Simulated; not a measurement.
# Bands by layer and vacuum level of trilayer ScCl, part 4 of 4

Aim: the bands that angle-resolved photoemission would see on trilayer ScCl, and the vacuum level.

DFT, PBEsol, plane-wave PAW, default files, scalar-relativistic.

So far, work function, upper face (eV): step 3 (relaxing the atoms) 4.54; step 4 (bands by layer) 4.53.

**5. Density and potential on the grid**

The density, the localisation function and the potential are written on the grid, to look at the bonding.

input.yaml reads:

```yaml
crystal:
  lattice:
    - [3.4030840191, 0.0, 0.0]
    - [-1.7015420095, 2.9471572117, 0.0]
    - [0.0, 0.0, 38.6080786666]
  atoms:
    - { symbol: Cl, position: [0.6666666667, 0.3333333333, 0.7957194661] }
    - { symbol: Sc, position: [0.3333333333, 0.6666666667, 0.7540775898] }
    - { symbol: Sc, position: [0.0, 0.0, 0.6891095824] }
    - { symbol: Cl, position: [0.6666666667, 0.3333333333, 0.6478108021] }
    - { symbol: Cl, position: [0.0, 0.0, 0.5737993187] }
    - { symbol: Sc, position: [0.6666666667, 0.3333333333, 0.5324564477] }
    - { symbol: Sc, position: [0.3333333333, 0.6666666667, 0.4675435523] }
    - { symbol: Cl, position: [0.0, 0.0, 0.4262006813] }
    - { symbol: Cl, position: [0.3333333333, 0.6666666667, 0.3521891979] }
    - { symbol: Sc, position: [0.0, 0.0, 0.3108904176] }
    - { symbol: Sc, position: [0.6666666667, 0.3333333333, 0.2459224102] }
    - { symbol: Cl, position: [0.3333333333, 0.6666666667, 0.2042805339] }
kpoints:
  mp_grid: { grid: [12, 12, 1] }
scf:
  occupations: { method: fermi_dirac, width: 0.02 }
  n_extra_bands: 11
hamiltonian:
  xc: pbesol
  pseudopotentials: { kind: paw }
output:
  forces: true
  write_density: true
  write_potential: true
  elf: true
  volumetric_format: npy
```

The run is started by

```bash
$ dft run input.yaml --threads 4 --pin off --max-ram 12288MiB --backend cpu --events-out ev --progress --plain --runs-dir out
```

Numbers of over 12 decimals in the logs are rounded to 6 here.

What it wrote:

```text
[...]
Crystal: 12 atoms, lattice volume = 387.217 Å³
Basis set: ecut = 420 eV, 7581 PW (Γ), exchange–correlation on 48×48×540 points (8 copies of the dense FFT grid, shifted against one another)
Bands: 65, of which v1, the nominal top of the filled ones, is band 54 counted from 1 (53 counted from 0)
Symmetry: 12 space group operations
[...]
k-points: 19 of 144
[...]
SCF iter   1: F=—  HF=-19050.185224 eV  |F-HF|=—  |Δ(HF+E_count)|=         —  Δρ=6.14e-3  dr2=3.85e0  ethr=1.77e-3  ⟨swp⟩=7.2  Hψ=4884  notcnv=0
[...]
SCF iter  12: F=-19050.155179 eV  HF=-19050.155179 eV  |F-HF|=9.58e-8  |Δ(HF+E_count)|=   2.49e-7  Δρ=2.24e-6  dr2=1.53e-8  ethr=9.26e-11  ⟨swp⟩=19.7  Hψ=8840  notcnv=0
SCF 1 converged in 12 iterations: F = -19050.155179 eV  dr2 = 1.53e-8
[...]
SCF converged after 12 iterations
Free energy (F): -19050.155179 eV
[...]
Internal energy: -19050.106398 eV  (E = F + TS)
E sigma→0 (E₀):  -19050.130788 eV
Entropy (-TS):   -0.048781 eV (-4.065 meV/atom)
Fermi energy:    4.035750 eV
[...]
--- Forces (eV/Å), atoms counted from 1 ---
  atom   1  Cl     0.00000000    -0.00000000     0.07255720
  atom   2  Sc     0.00000000    -0.00000000     0.05200096
  atom   3  Sc     0.00000000     0.00000000     0.02633501
  atom   4  Cl    -0.00000000    -0.00000000    -0.00927097
  atom   5  Cl     0.00000000     0.00000000     0.01270435
  atom   6  Sc     0.00000000    -0.00000000    -0.01459415
  atom   7  Sc     0.00000000     0.00000000     0.01459415
  atom   8  Cl    -0.00000000     0.00000000    -0.01270435
  atom   9  Cl     0.00000000     0.00000000     0.00927097
  atom  10  Sc     0.00000000    -0.00000000    -0.02633501
  atom  11  Sc     0.00000000     0.00000000    -0.05200096
  atom  12  Cl    -0.00000000     0.00000000    -0.07255720
  max |Σ_I F_I| component: 1.91e-17 eV/Å
--- Band table (eV; the first three rows and the last of 19) ---
  k-point 0: bands = [... 50 lower, 2.3424, 4.0049, 4.1375, 4.2894, 5.5402, 5.5402, 5.5537, 5.5537, ... 7 higher]
  k-point 1: bands = [... 50 lower, 2.3905, 4.0393, 4.1309, 4.2352, 5.3632, 5.3782, 5.3904, 5.5626, ... 7 higher]
  k-point 2: bands = [... 50 lower, 2.4733, 4.0804, 4.0941, 4.1121, 4.9941, 5.0110, 5.0266, 5.6479, ... 7 higher]
  k-point 18: bands = [... 50 lower, 3.6580, 3.9942, 3.9942, 3.9970, 3.9970, 4.0010, 4.0013, 6.1854, ... 7 higher]
```

Elapsed: 7.2 s, on 4 threads of Intel Xeon Platinum 8375C at 2.90GHz (Ice Lake), shared host; peak memory 1.4 GiB.

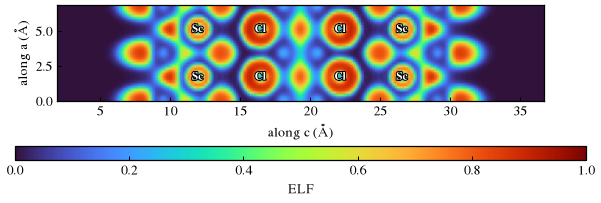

ELF in the ca plane at fractional y = 0.000, with atoms of Sc and Cl within 0.2 Å of it. It is the smooth field of the valence electrons, not physical close to the nuclei. The map starts off the cell's origin, so that atoms lie inside it. The far vacuum is left out of the map.

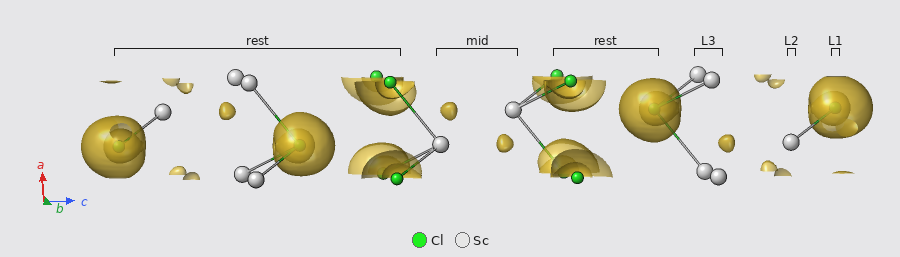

Surface of ELF = 0.82. Bonds to atoms that aren't drawn are left out.

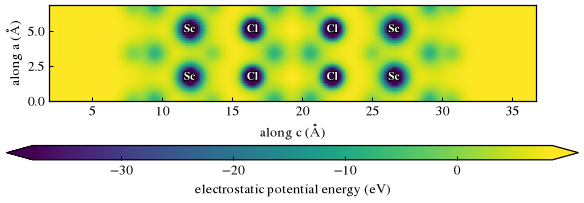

Electrostatic potential energy in the ca plane at fractional y = 0.000, with atoms of Sc and Cl within 0.2 Å of it. With pseudopotentials it is smooth inside the atoms' cores, unlike the true potential. The map starts off the cell's origin, so that atoms lie inside it. The far vacuum is left out of the map.

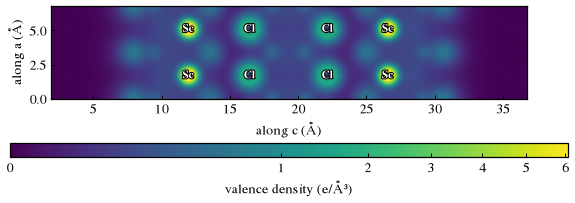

Valence density in the ca plane at fractional y = 0.000, with atoms of Sc and Cl within 0.2 Å of it. It is the smooth field of the valence electrons, not physical close to the nuclei. The map starts off the cell's origin, so that atoms lie inside it. The colour scale is stretched toward low values. The far vacuum is left out of the map.

**6. Constant-energy maps**

Analysers record intensity over the zone at fixed energy, so the same weights are taken on a square grid of wave vectors.

input.yaml: that of step 5 with these lines changed.

```diff
@@ -22,3 +22,3 @@
   occupations: { method: fermi_dirac, width: 0.02 }
-  n_extra_bands: 11
+  n_extra_bands: 15
 hamiltonian:
@@ -28,5 +28,20 @@
   forces: true
-  write_density: true
   write_potential: true
-  elf: true
-  volumetric_format: npy
+  volumetric_format: []
+  eigenstates:
+    kpoints:
+      - [0.2986052, -0.2567283, 0.0]
+      - [0.3862795, -0.3005655, 0.0]
+      - [0.4739539, -0.3444027, 0.0]
+      - [-0.4383718, -0.3882399, 0.0]
+      - [-0.3506974, -0.432077, 0.0]
+      - [-0.2630231, -0.4759142, 0.0]
+      # [... 75 more points ...]
+      - [-0.0876744, 0.0438372, 0.0]
+      - [0.0, 0.0, 0.0]
+    e_range: [-3.0, 1.5]
+    unfold:
+      supercell_matrix: [[1, 0, 0], [0, 1, 0], [0, 0, 1]]
+      layers:
+        axis: 3
+        edges: [0.100676, 0.278406, 0.425873, 0.574127, 0.721593, 0.899323]
```

What it wrote:

```text
[...]
Crystal: 12 atoms, lattice volume = 387.217 Å³
Basis set: ecut = 420 eV, 7581 PW (Γ), exchange–correlation on 48×48×540 points (8 copies of the dense FFT grid, shifted against one another)
Bands: 69, of which v1, the nominal top of the filled ones, is band 54 counted from 1 (53 counted from 0)
Symmetry: 12 space group operations
[...]
k-points: 19 of 144
[...]
SCF iter   1: F=—  HF=-19050.185806 eV  |F-HF|=—  |Δ(HF+E_count)|=         —  Δρ=6.14e-3  dr2=3.85e0  ethr=1.77e-3  ⟨swp⟩=7.4  Hψ=5228  notcnv=0  defer=27
[...]
SCF iter  12: F=-19050.155179 eV  HF=-19050.155178 eV  |F-HF|=9.43e-8  |Δ(HF+E_count)|=   2.57e-7  Δρ=2.34e-6  dr2=2.49e-8  ethr=9.26e-11  ⟨swp⟩=19.0  Hψ=9399  notcnv=0
SCF 1 converged in 12 iterations: F = -19050.155179 eV  dr2 = 2.49e-8
[...]
SCF converged after 12 iterations
Free energy (F): -19050.155179 eV
[...]
Internal energy: -19050.106397 eV  (E = F + TS)
E sigma→0 (E₀):  -19050.130788 eV
Entropy (-TS):   -0.048781 eV (-4.065 meV/atom)
Fermi energy:    4.035749 eV
[...]
--- Forces (eV/Å), atoms counted from 1 ---
  atom   1  Cl     0.00000000    -0.00000000     0.07255405
  atom   2  Sc    -0.00000000    -0.00000000     0.05200307
  atom   3  Sc    -0.00000000     0.00000000     0.02634860
  atom   4  Cl    -0.00000000    -0.00000000    -0.00927765
  atom   5  Cl     0.00000000    -0.00000000     0.01271035
  atom   6  Sc     0.00000000    -0.00000000    -0.01458809
  atom   7  Sc    -0.00000000     0.00000000     0.01458809
  atom   8  Cl    -0.00000000     0.00000000    -0.01271035
  atom   9  Cl     0.00000000     0.00000000     0.00927765
  atom  10  Sc     0.00000000    -0.00000000    -0.02634860
  atom  11  Sc     0.00000000     0.00000000    -0.05200307
  atom  12  Cl    -0.00000000     0.00000000    -0.07255405
  max |Σ_I F_I| component: 1.27e-17 eV/Å
--- Band table (eV; the first three rows and the last of 19) ---
  k-point 0: bands = [... 50 lower, 2.3424, 4.0049, 4.1375, 4.2894, 5.5402, 5.5402, 5.5537, 5.5537, ... 11 higher]
  k-point 1: bands = [... 50 lower, 2.3905, 4.0393, 4.1309, 4.2352, 5.3632, 5.3782, 5.3904, 5.5626, ... 11 higher]
  k-point 2: bands = [... 50 lower, 2.4733, 4.0804, 4.0941, 4.1121, 4.9941, 5.0110, 5.0266, 5.6479, ... 11 higher]
  k-point 18: bands = [... 50 lower, 3.6580, 3.9942, 3.9942, 3.9971, 3.9971, 4.0010, 4.0013, 6.1854, ... 11 higher]
```

Elapsed: 24 s, on 4 threads; peak memory 1.8 GiB.

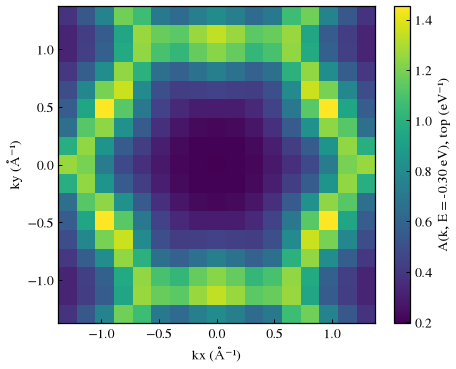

A(k, E = -0.30 eV), top over kx and ky. Zero: Fermi level; centre [0, 0, 0]; axes [1, 0, 0], [0, 1, 0].

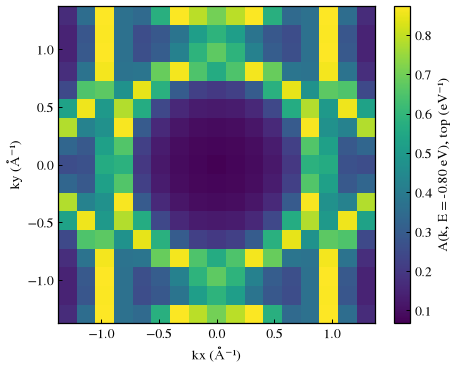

A(k, E = -0.80 eV), top over kx and ky. Zero: Fermi level; centre [0, 0, 0]; axes [1, 0, 0], [0, 1, 0].

Levels are drawn here with a half width of 0.2 eV, so heights of A(k,E) don't compare between steps with other widths.

In the map at -0.30 eV the intensity peaks 1.09 Å⁻¹ from the map's centre (the map runs past the first zone), and 71 % of the points pass 30 % of that peak; the grid step of 0.16 Å⁻¹ is coarse against sharp contours.

**7. What came out**

```
work function                                                                 : 4.53 eV
Sc 3d centre of the filled part above −10 eV, from the plotted curve, middle  : -1.87 eV
Sc 3d centre of the filled part above −10 eV, from the plotted curve, layer 3 : -1.87 eV
```

In words: The Fermi level of trilayer ScCl lies 4.53 eV below the vacuum. At 21.2 eV the valence spectrum has its highest listed peaks within 10.8 eV at 0.1 eV (Sc 3d), 4.9 eV (Cl 3p) and 6.1 eV (Cl 3p). At 1486.7 eV the valence spectrum has its highest listed peaks within 13 eV at 4.9 eV (Cl 3p) and 6.1 eV (Cl 3p), and the deeper Sc 3p line at 28.0 eV is higher still (without the spin–orbit splitting that a measurement shows). The shell named is the one with most of the intensity, cross sections included, not always the one with most states there. In the main run, from 1486.7 eV towards hard X-rays the Cl 3s share grows by 17 points, as its cross section falls more slowly with photon energy than those of the shells it gains on.

[Logs are printed without paths, hosts, clocks, repeated set-up lines and the standing remarks that a program may print on its own settings, such as how far it seeks lower states.]

[Hosts, paths, dates, database ids (printed as entryN), source tags and the programs' standing remarks are cut or masked in the printed files.]

[Maps of the electrostatic potential energy from the program leave out the sawtooth potential of an applied field or a dipole correction, so their vacuum need not be flat; work functions include it.]
